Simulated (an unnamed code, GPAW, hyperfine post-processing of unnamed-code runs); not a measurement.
# Which defect gives this EPR spectrum in BaBrF?

A crystal of BaBrF holds a paramagnetic centre. Its spectra are simulated from first-principles parameters (PBE).

Powder spectrum at 9.4 GHz, first derivative, Gaussian lines 1.1 mT wide from peak to peak, natural isotopes.

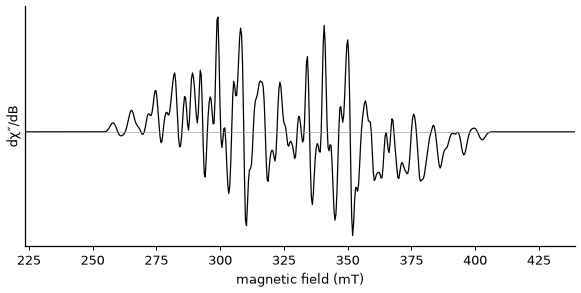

Simulated EPR spectrum at 9.4 GHz.

24 of the strongest extrema, weak ones left out (mT: height): 274.5: +0.36, 282.2: +0.51, 289.1: +0.51, 292.2: +0.54, 294.1: -0.39, 299.2: +1.00, 303.4: -0.54, 305.3: +0.44, 308.0: +0.90, 310.3: -0.82, 315.7: +0.44, 318.8: -0.43, 323.4: +0.43, 334.2: +0.66, 336.2: -0.63, 340.8: +0.93, 345.0: -0.77, 350.0: +0.80, 352.0: -0.90, 360.4: -0.42, 363.1: -0.40, 370.1: -0.41, 373.6: -0.36, 378.6: -0.43.

Powder spectrum at 35 GHz, first derivative, Gaussian lines 1.1 mT wide from peak to peak, natural isotopes.

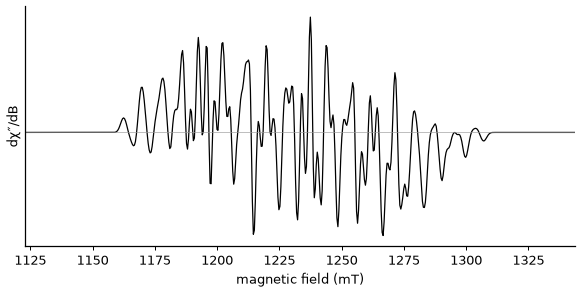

Simulated EPR spectrum at 35 GHz.

24 of the strongest extrema, weak ones left out (mT: height): 1178.2: +0.47, 1186.1: +0.71, 1192.4: +0.82, 1195.6: +0.75, 1202.3: +0.78, 1206.7: -0.45, 1212.6: +0.63, 1214.5: -0.88, 1219.7: +0.75, 1224.8: -0.67, 1232.3: -0.76, 1237.4: +1.00, 1239.0: -0.57, 1241.8: -0.63, 1243.8: +0.75, 1248.5: -0.82, 1256.4: -0.79, 1259.5: -0.46, 1266.6: -0.89, 1271.4: +0.52, 1273.8: -0.66, 1275.3: -0.45, 1276.5: -0.55, 1283.2: -0.65.

ENDOR resolves, among others, these couplings (principal values, MHz): 1 × ¹H: 1178.7, 1178.7, 1185.5; 4 × ⁸¹Br: 177.4, 178.1, 333.0; 2 × ¹⁹F: 9.5, 9.6, 15.9; 4 × ¹³⁷Ba: -4.5, -4.5, -3.2.

**Question.** What is the centre: which defect, spin and site?

The model behind the spectra: interstitial H atom, neutral cell (nearest atoms: 4 Br + 4 Ba at 2.59 to 3.20 Å), S = 1/2, g = ⊥ 2.0248, ∥ 2.0310. The widest splitting, about 42 mT, comes from 1 × ¹H (I = 1/2), which makes 2 lines. Further structure, up to 12 mT, comes from 4 × ⁸¹Br (333 MHz). Other centres could give a similar pattern.

Measured cost of this study's runs, whether or not they are used above (Ba8HBr8F8, 25 atoms), on shared hosts:

| program | run | level | k-mesh | cutoff | hardware | wall time |
| --- | --- | --- | --- | --- | --- | --- |
| unnamed code | relaxation of atoms | PBE, spin-polarised | 1×1×1 | 420 eV | 4 threads of Arm Neoverse V1 | 13 s |
| unnamed code | SCF | PBE, spin-polarised | 2×2×2 | 420 eV | 4 threads of Arm Neoverse V1 | 20 s |

[Hosts, paths, dates, database ids (printed as entryN), source tags and the programs' standing remarks are cut or masked in the printed files.]
